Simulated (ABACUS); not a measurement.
Single-point calculation at one volume of an equation of state of C (part 1 of 2)

System: C (Fd-3m, 2 atoms in the cell).
Method: Kohn-Sham DFT of a periodic cell, TASK, SG15 ONCV 1.2 PBE, no spin polarisation (ABACUS 3.10.1).

The structure derives from an entry of the Crystallography Open Database. It belongs to a series of runs on one base structure; here: volume scaled by 0.94.

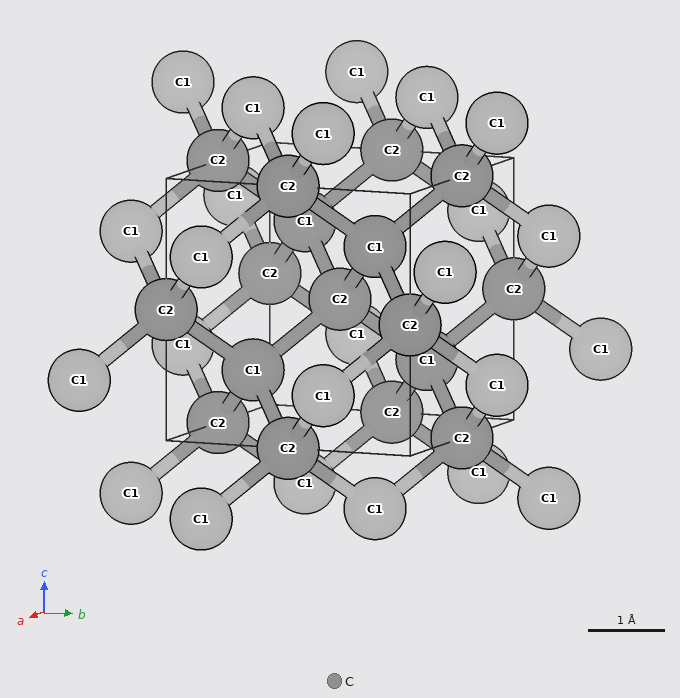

Figure 1. The input geometry (ball-and-stick view of the cell 4 times as large as that of the calculation, set on its symmetry axes, seen slightly off an axis; neighbours outside the cell are drawn fainter; atoms are numbered from 1 in the order of the input).

**The input**
```python
"""ABACUS run from a structure file: ASE reads it, the script writes STRU, KPT and INPUT."""
import re
import subprocess
from ase.io import read
from ase.units import Bohr

atoms = read("C.xyz")
atoms = atoms[(-atoms.numbers).argsort(kind="stable")]  # ABACUS lists atoms element by element
pseudo = {'C': 'C_ONCV_PBE-1.2.upf'}
orbital = {}
magmoms = None
kmesh = [8, 8, 8]
params = {
    'suffix': 'C',
    'calculation': 'scf',
    'basis_type': 'pw',
    'pseudo_dir': './',
    'symmetry': 1,
    'dft_functional': 'MGGA_X_TASK+LDA_C_PW',
    'ecutwfc': 95,
    'pseudo_rcut': 10,
    'nspin': 1,
    'nbands': 8,
    'ks_solver': 'dav',
    'smearing_method': 'fd',
    'smearing_sigma': 0.00367493,
    'scf_thr': 1e-08,
    'scf_nmax': 100,
    'mixing_type': 'broyden',
    'mixing_beta': 0.7,
    'cal_force': 1,
    'cal_stress': 1,
    'mixing_tau': 1,
    'kpar': 4,
}

symbols = atoms.get_chemical_symbols()
elements = list(dict.fromkeys(symbols))
lines = ["ATOMIC_SPECIES"] + [f"{e} {atoms.get_masses()[symbols.index(e)]:.4f} {pseudo[e]}" for e in elements]
if orbital:
    lines += ["", "NUMERICAL_ORBITAL"] + [orbital[e] for e in elements]
lines += ["", "LATTICE_CONSTANT", f"{1 / Bohr:.10f}", "", "LATTICE_VECTORS"]
lines += [" ".join(f"{x:.10f}" for x in v) for v in atoms.cell]
lines += ["", "ATOMIC_POSITIONS", "Direct"]
for e in elements:
    lines += ["", e, "0.0", str(symbols.count(e))]
    for i, p in enumerate(atoms.get_scaled_positions(wrap=False)):
        if symbols[i] == e:
            mag = "" if magmoms is None else " mag " + " ".join(str(x) for x in (magmoms[i] if isinstance(magmoms[i], list) else [magmoms[i]]))
            lines.append(" ".join(f"{x:.10f}" for x in p) + " 1 1 1" + mag)
open("STRU", "w").write("\n".join(lines) + "\n")
open("KPT", "w").write("K_POINTS\n0\nGamma\n%d %d %d 0 0 0\n" % tuple(kmesh))
open("INPUT", "w").write("INPUT_PARAMETERS\n" + "".join(f"{k:<20s}{v}\n" for k, v in params.items()))

done = subprocess.run(['mpirun', '-np', '4', 'abacus'])
if done.returncode:
    raise SystemExit(done.returncode)
log = open("OUT.C/running_scf.log").read()
print("final energy (eV):", re.findall(r"FINAL_ETOT_IS (\S+)", log))
```

**File C.xyz**
```
2
Lattice="0.0000000000 1.7469644787 1.7469644787 1.7469644787 0.0000000000 1.7469644787 1.7469644787 1.7469644787 0.0000000000" Properties=species:S:1:pos:R:3 pbc="T T T"
C      2.6204467180      2.6204467180      2.6204467180
C      1.7469644787      1.7469644787      1.7469644787
```

**File INPUT**
```
INPUT_PARAMETERS
suffix              C
calculation         scf
basis_type          pw
pseudo_dir          ./
symmetry            1
dft_functional      MGGA_X_TASK+LDA_C_PW
ecutwfc             95
pseudo_rcut         10
nspin               1
nbands              8
ks_solver           dav
smearing_method     fd
smearing_sigma      0.00367493
scf_thr             1e-08
scf_nmax            100
mixing_type         broyden
mixing_beta         0.7
cal_force           1
cal_stress          1
mixing_tau          1
kpar                4
```

**File STRU**
```
ATOMIC_SPECIES
C 12.0110 C_ONCV_PBE-1.2.upf

LATTICE_CONSTANT
1.8897261258

LATTICE_VECTORS
0.0000000000 1.7469644787 1.7469644787
1.7469644787 0.0000000000 1.7469644787
1.7469644787 1.7469644787 0.0000000000

ATOMIC_POSITIONS
Direct

C
0.0
2
0.7500000000 0.7500000000 0.7500000000 1 1 1
0.5000000000 0.5000000000 0.5000000000 1 1 1
```

**File KPT**
```
K_POINTS
0
Gamma
8 8 8 0 0 0
```

Run on 4 threads of AMD EPYC (Zen 3), 16 GiB of memory available, shared host.

Launched with:
```bash
OMP_NUM_THREADS=1 python run_abacus.py > log
```

**Log**
```
ABACUS v3.10.1

               Atomic-orbital Based Ab-initio Computation at UStc

 ------------------------------------------------------------------------------------

 READING GENERAL INFORMATION
                           global_out_dir = OUT.C/
                           global_in_card = INPUT
                               pseudo_dir = ./
                              orbital_dir =
                                    DSIZE = 4
                                    GSIZE = 1

 READING UNITCELL INFORMATION
                                    ntype = 1
                  lattice constant (Bohr) = 1.88973
              lattice constant (Angstrom) = 1

 READING ATOM TYPE 1
                               atom label = C
                      L=0, number of zeta = 1
                      L=1, number of zeta = 1
                      L=2, number of zeta = 1
             number of atom for this type = 2

                        TOTAL ATOM NUMBER = 2
DIRECT COORDINATES
    atom                   x                   y                   z     mag                  vx                  vy                  vz
taud_C1            0.7500000000        0.7500000000        0.7500000000  0.0000        0.0000000000        0.0000000000        0.0000000000
taud_C2            0.5000000000        0.5000000000        0.5000000000  0.0000        0.0000000000        0.0000000000        0.0000000000

                          Volume (Bohr^3) = 71.958
                             Volume (A^3) = 10.6631

 Lattice vectors: (Cartesian coordinate: in unit of a_0)
                   +0            +1.74696            +1.74696
             +1.74696                  +0            +1.74696
             +1.74696            +1.74696                  +0
 Reciprocal vectors: (Cartesian coordinate: in unit of 2 pi/a_0)
            -0.286211           +0.286211           +0.286211
            +0.286211           -0.286211           +0.286211
            +0.286211           +0.286211           -0.286211
 The esolver type has been set to : ksdft_pw

                PAO radial cut off (Bohr) = 10

 Read in pseudopotential file is C_ONCV_PBE-1.2.upf
                     pseudopotential type = NC
          exchange-correlation functional = PBE
                 nonlocal core correction = 0
                        valence electrons = 4
                                     lmax = 1
                           number of zeta = 0
                     number of projectors = 4
                           L of projector = 0
                           L of projector = 0
                           L of projector = 1
                           L of projector = 1
 XC functional updated to : MGGA_X_TASK+LDA_C_PW
          exchange-correlation functional = MGGA_X_TASK+LDA_C_PW
     initial pseudo atomic orbital number = 0

 SETUP THE ELECTRONS NUMBER
             electron number of element C = 4
       total electron number of element C = 8
            AUTOSET number of electrons:  = 8
                           occupied bands = 4
                                   NBANDS = 8
                                   NLOCAL = 18

 SETUP THE PLANE WAVE BASIS
 energy cutoff for charge/potential (unit:Ry) = 380
            fft grid for charge/potential = [ 30, 30, 30 ]
                        fft grid division = [ 1, 1, 1 ]
        big fft grid for charge/potential = [ 30, 30, 30 ]
                                     nbxx = 27000
                                     nrxx = 27000

 SETUP PLANE WAVES FOR CHARGE/POTENTIAL
                    number of plane waves = 9089
                         number of sticks = 583

 PARALLEL PW FOR CHARGE/POTENTIAL
     PROC   COLUMNS(POT)             PW
        1            583           9089
 --------------- sum -------------------
        1            583           9089
                            number of |g| = 142
                                  max |g| = 34.3231
                                  min |g| = 0

----------- Double Check Mixing Parameters Begin ------------
mixing_type: broyden
mixing_beta: 0.7
mixing_gg0: 1
mixing_gg0_min: 0.1
mixing_ndim: 8
----------- Double Check Mixing Parameters End ------------

 LATTICE VECTORS: (CARTESIAN COORDINATE: IN UNIT OF A0)
                   +0            +1.74696            +1.74696
             +1.74696                  +0            +1.74696
             +1.74696            +1.74696                  +0
                       right hand lattice = 1
                                   NORM_A = 2.47058
                                   NORM_B = 2.47058
                                   NORM_C = 2.47058
                           ALPHA (DEGREE) = 60
                           BETA  (DEGREE) = 60
                           GAMMA (DEGREE) = 60

 The lattice vectors have been changed (STRU_SIMPLE.cif)

(for optimal symmetric configuration:)
                             BRAVAIS TYPE = 3
                     BRAVAIS LATTICE NAME = 03. Cubic F (face-centered)
                                    ibrav = 3
                                    IBRAV = 3
                                  BRAVAIS = FACE CENTERED CUBIC
                       LATTICE CONSTANT A = 3.49393
Original cell was already a primitive cell.
                        ROTATION MATRICES = 48
              PURE POINT GROUP OPERATIONS = 24
                   SPACE GROUP OPERATIONS = 48
                                       C2 = 3
                                       C3 = 8
                                       C4 = 0
                                       C6 = 0
                                       S1 = 6
                                       S3 = 0
                                       S4 = 6
                                       S6 = 0
                              POINT GROUP = T_d
               POINT GROUP IN SPACE GROUP = O_h

 SETUP K-POINTS
                                    nspin = 1
                   Input type of k points = Monkhorst-Pack(Gamma)
                                   nkstot = 512
                       right hand lattice = 1
(for reciprocal lattice: )
                             BRAVAIS TYPE = 2
                     BRAVAIS LATTICE NAME = 02. Cubic I (body-centered)
                                    ibrav = 2
                       right hand lattice = 1
(for k-lattice: )
                             BRAVAIS TYPE = 2
                     BRAVAIS LATTICE NAME = 02. Cubic I (body-centered)
                                    ibrav = 2
                       right hand lattice = 1
                        ROTATION MATRICES = 48
                               nkstot_ibz = 29
K-POINTS REDUCTION ACCORDING TO SYMMETRY
     IBZ    DIRECT_X    DIRECT_Y    DIRECT_Z  WEIGHT  ibz2bz
       1  0.00000000  0.00000000  0.00000000  0.0020       0
       2  0.12500000  0.12500000  0.12500000  0.0156       1
       3  0.25000000  0.25000000  0.25000000  0.0156       2
       4  0.37500000  0.37500000  0.37500000  0.0156       3
       5  0.50000000  0.50000000  0.50000000  0.0078       4
       6  0.12500000  0.12500000  0.00000000  0.0117       9
       7  0.25000000  0.25000000  0.12500000  0.0469      10
       8  0.37500000  0.37500000  0.25000000  0.0469      11
       9  0.50000000  0.50000000  0.37500000  0.0469      12
      10  0.50000000  0.37500000  0.37500000  0.0469      13
      11  0.37500000  0.25000000  0.25000000  0.0469      14
      12  0.12500000  0.12500000  0.25000000  0.0234      15
      13  0.25000000  0.25000000  0.00000000  0.0117      18
      14  0.37500000  0.37500000  0.12500000  0.0469      19
      15  0.50000000  0.50000000  0.25000000  0.0469      20
      16 -0.37500000  0.37500000  0.37500000  0.0469      21
      17  0.50000000  0.25000000  0.25000000  0.0234      22
      18  0.37500000  0.37500000  0.00000000  0.0117      27
      19  0.50000000  0.50000000  0.12500000  0.0469      28
      20 -0.25000000  0.37500000  0.37500000  0.0234      29
      21  0.50000000  0.50000000  0.00000000  0.0059      36
      22  0.37500000  0.25000000  0.12500000  0.0469      83
      23  0.50000000  0.37500000  0.25000000  0.0938      84
      24  0.50000000  0.37500000 -0.37500000  0.0469      85
      25  0.50000000  0.37500000  0.12500000  0.0469      92
      26  0.50000000  0.37500000 -0.25000000  0.0938      93
      27 -0.37500000  0.37500000  0.25000000  0.0469      94
      28 -0.12500000  0.50000000  0.37500000  0.0234     101
      29  0.50000000  0.25000000 -0.25000000  0.0117     166

                               nkstot now = 29
[... K-POINTS DIRECT COORDINATES: 29 rows ...]

           k-point number in this process = 8
       minimum distributed K point number = 7
[... stars of the k points ...]

[... K-POINTS CARTESIAN COORDINATES: 8 rows ...]

[... K-POINTS DIRECT COORDINATES: 8 rows ...]
```
